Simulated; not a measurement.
**Field-gradient calculation, with input and output: Ga₁₅FeN₁₆ (charge −1) (part 1 of 3)**

- system: Ga₁₅FeN₁₆ (defect cell, 32 atoms in the cell, total charge −1)
- method: DFT, PBE, plane waves, PAW, spin-polarised

Some settings of this run were made unusual or wrong on purpose.

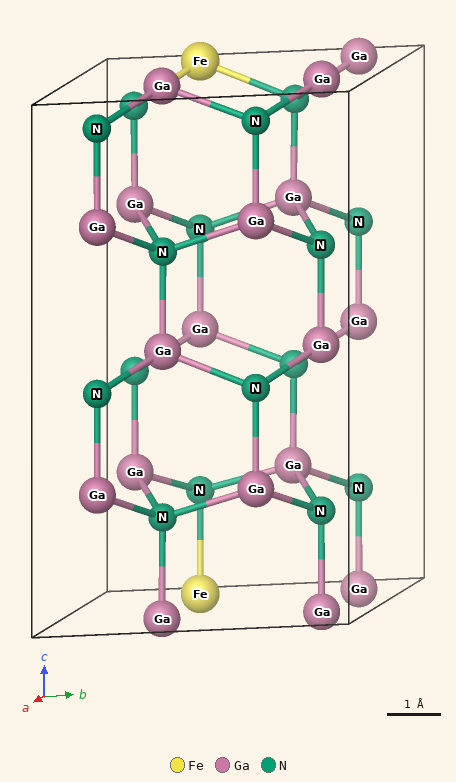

*The structure (ball-and-stick view of the cell of the calculation, seen slightly off an axis). An atom can appear more than once, as a periodic image.*

Input:
```yaml
crystal:
  lattice:
    - [6.36, 0.0, 0.0]
    - [-3.18, 5.507921568, 0.0]
    - [0.0, 0.0, 10.332]
  atoms:
    - { symbol: Fe, position: [0.1666666667, 0.3333333333, 0.0016134417], spin: 4.0 }
    - { symbol: Ga, position: [0.1666666667, 0.3333333333, 0.4989227878] }
    - { symbol: Ga, position: [0.1694139461, 0.834706973, -0.0016654448] }
    - { symbol: Ga, position: [0.1665570779, 0.833278539, 0.5001006241] }
    - { symbol: Ga, position: [0.665293027, 0.3305860539, -0.0016654448] }
    - { symbol: Ga, position: [0.666721461, 0.3334429221, 0.5001006241] }
    - { symbol: Ga, position: [0.665293027, 0.834706973, -0.0016654448] }
    - { symbol: Ga, position: [0.666721461, 0.833278539, 0.5001006241] }
    - { symbol: Ga, position: [0.3326426482, 0.1673573518, 0.2489722925] }
    - { symbol: Ga, position: [0.3333031029, 0.1666968971, 0.7518423376] }
    - { symbol: Ga, position: [0.3326426482, 0.6652852964, 0.2489722925] }
    - { symbol: Ga, position: [0.3333031029, 0.6666062057, 0.7518423376] }
    - { symbol: Ga, position: [0.8347147036, 0.1673573518, 0.2489722925] }
    - { symbol: Ga, position: [0.8333937943, 0.1666968971, 0.7518423376] }
    - { symbol: Ga, position: [0.8333333333, 0.6666666667, 0.2479828205] }
    - { symbol: Ga, position: [0.8333333333, 0.6666666667, 0.7510389008] }
    - { symbol: "N", position: [0.1666666667, 0.3333333333, 0.1959309569] }
    - { symbol: "N", position: [0.1666666667, 0.3333333333, 0.6870978614] }
    - { symbol: "N", position: [0.1670976516, 0.8335488258, 0.1883537516] }
    - { symbol: "N", position: [0.1656306839, 0.8328153419, 0.6875675057] }
    - { symbol: "N", position: [0.6664511742, 0.3329023484, 0.1883537516] }
    - { symbol: "N", position: [0.6671846581, 0.3343693161, 0.6875675057] }
    - { symbol: "N", position: [0.6664511742, 0.8335488258, 0.1883537516] }
    - { symbol: "N", position: [0.6671846581, 0.8328153419, 0.6875675057] }
    - { symbol: "N", position: [0.3340484549, 0.1659515451, 0.4389362124] }
    - { symbol: "N", position: [0.3359706151, 0.1640293849, 0.9368392531] }
    - { symbol: "N", position: [0.3340484549, 0.6680969098, 0.4389362124] }
    - { symbol: "N", position: [0.3359706151, 0.6719412303, 0.9368392531] }
    - { symbol: "N", position: [0.8319030902, 0.1659515451, 0.4389362124] }
    - { symbol: "N", position: [0.8280587697, 0.1640293849, 0.9368392531] }
    - { symbol: "N", position: [0.8333333333, 0.6666666667, 0.4373013833] }
    - { symbol: "N", position: [0.8333333333, 0.6666666667, 0.9388866529] }
magnetization:
  spin_polarized: true
  initial_magnetization: 7
total_charge: -1
kpoints:
  mp_grid: { grid: [4, 4, 2] }
scf:
  occupations: { method: fermi_dirac, width: 0.01 }
  max_iter: 75
hamiltonian:
  xc: pbe
  pseudopotentials: { kind: paw }
output:
  forces: true
  stress: true
  populations: true
  efg:
    quadrupole_moments_barn: { Fe: 0.16, Ga: 0.107, "N": 0.02044 }
    contact_densities: true
```

Hardware: 4 threads of Arm Neoverse V1, 24 GiB of memory available, shared host.

Run as:
```bash
dft run input.yaml --threads 4 --pin off --max-ram 10240MiB --backend cpu --events-out ev --progress --plain --runs-dir out
```

Output:
```
Engine: dft, aarch64-unknown-linux-gnu
Pseudopotentials: kind: paw
Pseudopotential: Fe, paw, valence charge 16, recommended cutoff 420 eV (normal), Fe.paw
Pseudopotential: Ga, paw, valence charge 13, recommended cutoff 420 eV (normal), Ga.paw
Pseudopotential: N, paw, valence charge 5, recommended cutoff 420 eV (normal), N.paw
Functional definition: PBE
  parameter kappa = 0.804
  parameter beta = 0.06672455060314922
  exchange = pbe_x(kappa = kappa, mu = beta*pi^2/3)
  correlation = pbe_c(beta = beta)
Crystal: 32 atoms, lattice volume = 361.934 Å³
Basis set: ecut = 420 eV, 7067 PW (Γ), exchange–correlation on 90×90×144 points (8 copies of the dense FFT grid, shifted against one another)
Bands: 182, of which v1, the nominal top of the filled ones, is band 146 counted from 1 (145 counted from 0)
Symmetry: 6 space group operations
Space group: P3m1 (ITA 156), of the structure as read, at distance tolerance 7.1e-5 Å
Magnetic group: BNS 156.49 (UNI 1279), of the structure as read, at distance tolerance 7.1e-5 Å
k-points: 8 of 32 (time reversal used)
Non-local potential: Fe, projectors of the file, l = 0: 3, l = 1: 2, l = 2: 3, l = 3: 1
Non-local potential: Ga, projectors of the file, l = 0: 2, l = 1: 2, l = 2: 3, l = 3: 1
Non-local potential: N, projectors of the file, l = 0: 2, l = 1: 2, l = 2: 1
PAW form: soft (Blöchl's): semilocal exchange-correlation on the pseudo side does not see the compensation charge
PAW one-centre angular grid: Fe, 590 points (default); XC on 64 Gauss nodes
PAW one-centre angular grid: Ga, 590 points (default); XC on 64 Gauss nodes
PAW one-centre angular grid: N, 110 points (default); XC on 64 Gauss nodes
Initial density: superposition of atomic densities (chi_scale 0.1, normalization cell, long waves kept (reshape's long-wave potential 0.10 eV rms))
Starting moments: Σ|m| = 7 μB on 32 of 32 sites
Initial wavefunctions: pseudopotential atomic-orbital guess
Functional: x = pbe(κ = 0.804, μ = 0.2195149727645171), c = pbe(β = 0.06672455060314922)
SCF iter   1: F=—  HF=-67273.076867 eV  |F-HF|=—  |Δ(HF+E_count)|=         —  Δρ=3.93e-2 (↑2.61e-2 ↓3.93e-2)  dr2=1.42e1  dr2_m=6.35e-1  M=4.062 μB ∫|m|=4.088 μB  β_m=0.30  ethr=3.10e-3  ⟨swp⟩=6.0  Hψ=9959  notcnv=0
Mixer restart at iter 1: flushing history
preconditioner: auto → Resta (q_TF=auto, 2.632 Å⁻¹)  ε∞=4.8  [insulator: Δε(μ)=0.042 eV  Ē_g=16.858 eV  σ=0.010 eV  W_gap=0.57  n_scr=110 (ndim 8)  ℏωp=32.9 eV  f_vac=0.000  D(μ)=7.33/eV (n_scr^D=36)  ε∞_Penn≈4.8]
spin=Collinear: Resta preconditioning applied to the charge; magnetization (m = ρ↑ − ρ↓) channel mixes plain (no charge-response kernel on spin).
SCF iter   2: F=—  HF=-67316.573183 eV  |F-HF|=—  |Δ(HF+E_count)|=    4.35e1  Δρ=2.54e-2 (↑2.22e-2 ↓2.54e-2)  dr2=7.35e0  dr2_m=2.16e-1  M=4.063 μB ∫|m|=4.090 μB  β_m=0.55  ethr=3.10e-3  ⟨swp⟩=2.5  Hψ=5823  notcnv=0  defer=457
preconditioner: auto → Kerker (q_TF=auto, 2.632 Å⁻¹)  [metal: Δε(μ)=0.007 eV  Ē_g=16.697 eV  σ=0.010 eV  W_gap=0.17  n_scr=110 (ndim 8)  ℏωp=32.9 eV  f_vac=0.000  D(μ)=10.54/eV (n_scr^D=72)]
spin=Collinear: Kerker preconditioning applied to the charge; magnetization (m = ρ↑ − ρ↓) channel mixes plain (no charge-response kernel on spin).
SCF iter   3: F=—  HF=-67364.247283 eV  |F-HF|=—  |Δ(HF+E_count)|=    4.77e1  Δρ=1.45e-2 (↑1.41e-2 ↓1.45e-2)  dr2=3.06e0  dr2_m=1.32e-2  M=4.063 μB ∫|m|=4.083 μB  β_m=0.67  ethr=2.52e-3  ⟨swp⟩=2.5  Hψ=4152  notcnv=0  defer=462
SCF iter   4: F=—  HF=-67368.352854 eV  |F-HF|=—  |Δ(HF+E_count)|=    4.11e0  Δρ=6.75e-3 (↑6.14e-3 ↓6.75e-3)  dr2=4.28e-1  dr2_m=4.79e-3  M=4.063 μB ∫|m|=4.090 μB  β_m=0.75  ethr=1.05e-3  ⟨swp⟩=2.6  Hψ=5396  notcnv=0  defer=462
SCF iter   5: F=—  HF=-67369.890139 eV  |F-HF|=—  |Δ(HF+E_count)|=    1.54e0  Δρ=2.17e-3 (↑2.17e-3 ↓2.14e-3)  dr2=6.40e-2  dr2_m=9.03e-4  M=4.063 μB ∫|m|=4.085 μB  β_m=0.73  ethr=1.47e-4  ⟨swp⟩=2.6  Hψ=5507  notcnv=0  defer=465
SCF iter   6: F=—  HF=-67369.916008 eV  |F-HF|=—  |Δ(HF+E_count)|=   2.59e-2  Δρ=9.44e-4 (↑9.44e-4 ↓9.16e-4)  dr2=1.94e-2  dr2_m=4.57e-5  M=4.063 μB ∫|m|=4.084 μB  β_m=0.70  ethr=2.19e-5  ⟨swp⟩=2.0  Hψ=5268  notcnv=0  defer=465
SCF iter   7: F=—  HF=-67369.918522 eV  |F-HF|=—  |Δ(HF+E_count)|=   2.51e-3  Δρ=5.28e-4 (↑5.01e-4 ↓5.28e-4)  dr2=5.33e-3  dr2_m=1.52e-5  M=4.063 μB ∫|m|=4.084 μB  β_m=0.85  ethr=6.66e-6  ⟨swp⟩=2.0  Hψ=5195  notcnv=0  defer=465
SCF iter   8: F=—  HF=-67369.920792 eV  |F-HF|=—  |Δ(HF+E_count)|=   2.27e-3  Δρ=2.10e-4 (↑2.10e-4 ↓1.19e-4)  dr2=9.97e-4  dr2_m=1.25e-5  M=4.063 μB ∫|m|=4.084 μB  β_m=0.93  ethr=1.82e-6  ⟨swp⟩=2.0  Hψ=5343  notcnv=0  defer=465
SCF iter   9: F=—  HF=-67369.920826 eV  |F-HF|=—  |Δ(HF+E_count)|=   3.42e-5  Δρ=1.32e-4 (↑5.35e-5 ↓1.32e-4)  dr2=4.04e-4  dr2_m=7.71e-6  M=4.063 μB ∫|m|=4.084 μB  β_m=0.92  ethr=3.42e-7  ⟨swp⟩=2.0  Hψ=3163  notcnv=0  defer=465
SCF iter  10: F=—  HF=-67369.920775 eV  |F-HF|=—  |Δ(HF+E_count)|=   5.11e-5  Δρ=6.94e-5 (↑6.94e-5 ↓4.77e-5)  dr2=1.23e-4  dr2_m=9.73e-7  M=4.063 μB ∫|m|=4.084 μB  β_m=0.89  ethr=1.38e-7  ⟨swp⟩=2.0  Hψ=5284  notcnv=0  defer=465
SCF iter  11: F=—  HF=-67369.920770 eV  |F-HF|=—  |Δ(HF+E_count)|=   5.40e-6  Δρ=3.45e-5 (↑3.45e-5 ↓3.33e-5)  dr2=6.90e-5  dr2_m=2.38e-8  M=4.063 μB ∫|m|=4.084 μB  β_m=0.75  ethr=4.20e-8  ⟨swp⟩=2.0  Hψ=5265  notcnv=0  defer=465
SCF iter  12: F=—  HF=-67369.920458 eV  |F-HF|=—  |Δ(HF+E_count)|=   3.12e-4  Δρ=3.34e-5 (↑3.34e-5 ↓2.20e-5)  dr2=2.72e-5  dr2_m=1.80e-7  M=4.063 μB ∫|m|=4.084 μB  β_m=0.68  ethr=2.36e-8  ⟨swp⟩=2.0  Hψ=5121  notcnv=0  defer=465
SCF iter  13: F=—  HF=-67369.920453 eV  |F-HF|=—  |Δ(HF+E_count)|=   5.12e-6  Δρ=1.46e-5 (↑1.14e-5 ↓1.46e-5)  dr2=5.35e-6  dr2_m=3.22e-8  M=4.063 μB ∫|m|=4.084 μB  β_m=0.79  ethr=9.32e-9  ⟨swp⟩=2.0  Hψ=5253  notcnv=0  defer=465
SCF iter  14: F=—  HF=-67369.920453 eV  |F-HF|=—  |Δ(HF+E_count)|=   5.45e-7  Δρ=7.34e-6 (↑7.34e-6 ↓6.75e-6)  dr2=1.35e-6  dr2_m=3.34e-9  M=4.063 μB ∫|m|=4.084 μB  β_m=0.90  ethr=1.83e-9  ⟨swp⟩=2.0  Hψ=5254  notcnv=0  defer=465
SCF iter  15: F=—  HF=-67369.920453 eV  |F-HF|=—  |Δ(HF+E_count)|=   1.11e-7  Δρ=2.87e-6 (↑2.87e-6 ↓2.64e-6)  dr2=2.07e-7  dr2_m=5.26e-10  M=4.063 μB ∫|m|=4.084 μB  β_m=0.95  ethr=4.62e-10  ⟨swp⟩=2.0  Hψ=5254  notcnv=0  defer=465
SCF iter  16: F=-67369.920453 eV  HF=-67369.920453 eV  |F-HF|=1.03e-7  |Δ(HF+E_count)|=   2.03e-8  Δρ=1.90e-6 (↑1.85e-6 ↓1.90e-6)  dr2=8.79e-8  dr2_m=1.36e-10  M=4.063 μB ∫|m|=4.084 μB  ethr=3.42e-11  ⟨swp⟩=9.4  Hψ=14006  notcnv=0
SCF 1 converged in 16 iterations: F = -67369.920453 eV  dr2 = 8.79e-8
  greatest PAW one-centre occupation: 1.004 electrons in one spin orbital (limit 2), on the Fe atom at site 0 (counted from 0), in its partial waves of l = 1
```

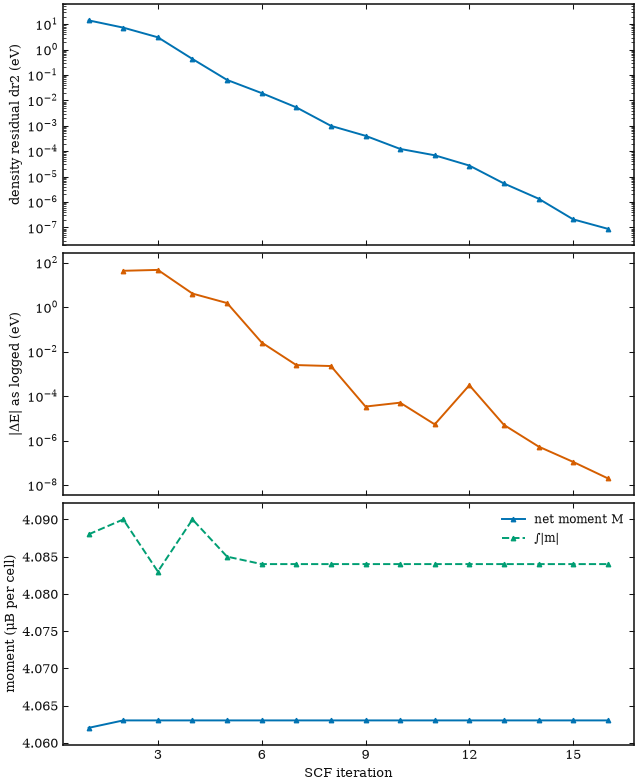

*Convergence of the self-consistent field: density residual dr2, size of the energy change and magnetic moment against the SCF iteration.*

The residual falls at every step. The net moment stays at 4.1 μB per cell.

```
SCF converged after 16 iterations
Magnetization: 4.0625 μB (148.0312 up, 143.9687 down)
Absolute magnetization: 4.0842 μB (∫|ρ↑−ρ↓|, with the PAW one-centre terms)
Spin contamination: 0.0232 ħ² per cell (⟨S²⟩ above its minimum at these occupations)
Per-site moments (μB) at R_I (Å): [(2.981928500687375, 0.8173552383676652), (0.00022407946226306823, 0.8019927549295199), (0.0055797052917477856, 0.7928168060949315), (0.0004503096187160316, 0.7989772484056611), (0.005579705291748339, 0.7928168060949315), (0.00045030961871603796, 0.7989772484056611), (0.0055797052917476485, 0.7928168060949315), (0.00045030961871581776, 0.7989772484056611), (0.0026719919969655113, 0.7873510206414152), (0.003069824575345443, 0.7885407722248715), (0.002671991996965844, 0.7873510206414154), (0.003069824575345634, 0.7885407722248715), (0.0026719919969653834, 0.7873510206414154), (0.003069824575345305, 0.7885407722248715), (0.00013506684268512422, 0.799769960740284), (0.00013963707417827774, 0.8005977270625951), (0.05353220379591998, 0.7873510206414152), (0.0030579468655953118, 0.8019927549295199), (-0.00039631272595944215, 0.7997699607402844), (0.005615881222803546, 0.7989772484056611), (-0.000396312725959397, 0.7997699607402847), (0.005615881222803488, 0.7989772484056611), (-0.0003963127259594904, 0.799769960740284), (0.005615881222803532, 0.7989772484056611), (0.00520451326424838, 0.7995345966693111), (0.08172076693020709, 0.7885407722248715), (0.005204513264248501, 0.7995345966693111), (0.0817207669302072, 0.7885407722248715), (0.005204513264248398, 0.799534596669311), (0.08172076693020719, 0.7885407722248715), (0.0016808804476557448, 0.8030072540938803), (0.0011796867656952983, 0.8005977270625951)]
Free energy (F): -67369.920453 eV
Harris-Foulkes:  -67369.920453 eV  (|F-HF|=1.03e-7)
Internal energy: -67369.917386 eV  (E = F + TS)
E sigma→0 (E₀):  -67369.918920 eV
Entropy (-TS):   -0.003067 eV (-0.096 meV/atom)
Fermi energy:    12.469014 eV
--- Per-component energies (eV) ---
  E_band       = -334.384459
  E_kinetic    = 4207.230459
  E_local      = -32084.216908  (includes V_loc(G=0)·N_el)
  E_nonlocal   = 7391.921956
  E_hartree    = 14642.866892
  E_xc         = -2121.753183
  E_vxc        = -2255.566877  (∫ρ·V_xc dr)
  E_paw        = -33301.071690  (= ΣΔE_a)
  E_vpaw       = -6879.458773  (= ΣTr[D̂ρ^β])
  E_aug_tail   = 0.001377  (compensation charges beyond the density's cutoff)
  E_ewald      = -26104.896289
  E_smearing   = -0.003067  (= −TS)
  E_closure    = -0.000000  (closes the sum)
  E_deformation_potential = -18.239446  (in the stress; not in F)
  Σ components = -67369.920453   (vs F -67369.920453, Δ=0.00e0)
--- Forces (eV/Å), atoms counted from 1 ---
  atom   1  Fe    -0.00000000     0.00000000     0.00409530
  atom   2  Ga    -0.00000000     0.00000000    -0.00033348
  atom   3  Ga     0.00175035     0.00101057    -0.00158236
  atom   4  Ga    -0.00059445    -0.00034321     0.00029540
  atom   5  Ga    -0.00000000    -0.00202113    -0.00158236
  atom   6  Ga    -0.00000000     0.00068642     0.00029540
  atom   7  Ga    -0.00175035     0.00101057    -0.00158236
  atom   8  Ga     0.00059445    -0.00034321     0.00029540
  atom   9  Ga    -0.00233801     0.00134985     0.00912751
  atom  10  Ga    -0.00016657     0.00009617    -0.01364323
  atom  11  Ga     0.00000000    -0.00269971     0.00912751
  atom  12  Ga     0.00000000    -0.00019233    -0.01364323
  atom  13  Ga     0.00233801     0.00134985     0.00912751
  atom  14  Ga     0.00016657     0.00009617    -0.01364323
  atom  15  Ga     0.00000000    -0.00000000     0.00961465
  atom  16  Ga     0.00000000    -0.00000000    -0.00868157
  atom  17  N     -0.00000000     0.00000000    -0.00615273
  atom  18  N     -0.00000000     0.00000000     0.00372553
  atom  19  N      0.00021150     0.00012211    -0.00082872
  atom  20  N     -0.00064089    -0.00037002     0.00288078
  atom  21  N     -0.00000000    -0.00024422    -0.00082872
  atom  22  N     -0.00000000     0.00074003     0.00288078
  atom  23  N     -0.00021150     0.00012211    -0.00082872
  atom  24  N      0.00064089    -0.00037002     0.00288078
  atom  25  N     -0.00074595     0.00043068    -0.00177581
  atom  26  N      0.00535043    -0.00308907     0.00541667
  atom  27  N      0.00000000    -0.00086135    -0.00177581
  atom  28  N      0.00000000     0.00617814     0.00541667
  atom  29  N      0.00074595     0.00043068    -0.00177581
  atom  30  N     -0.00535043    -0.00308907     0.00541667
  atom  31  N      0.00000000    -0.00000000    -0.00556086
  atom  32  N      0.00000000    -0.00000000     0.00354210
  max |Σ_I F_I| component: 8.03e-5 eV/Å
--- Stress (GPa, compression-positive) ---
        6.473798       0.000000       0.000000
        0.000000       6.473798       0.000000
        0.000000      -0.000000       7.632863
  P = ⅓ Tr σ = 6.8602 GPa (68.602 kbar)
```

Time and hardware: the run behind this (32 atoms in its input) needed 85 s (wall time) on 4 threads of Arm Neoverse V1. The machine was shared, so the time is rough. The program was a development build.
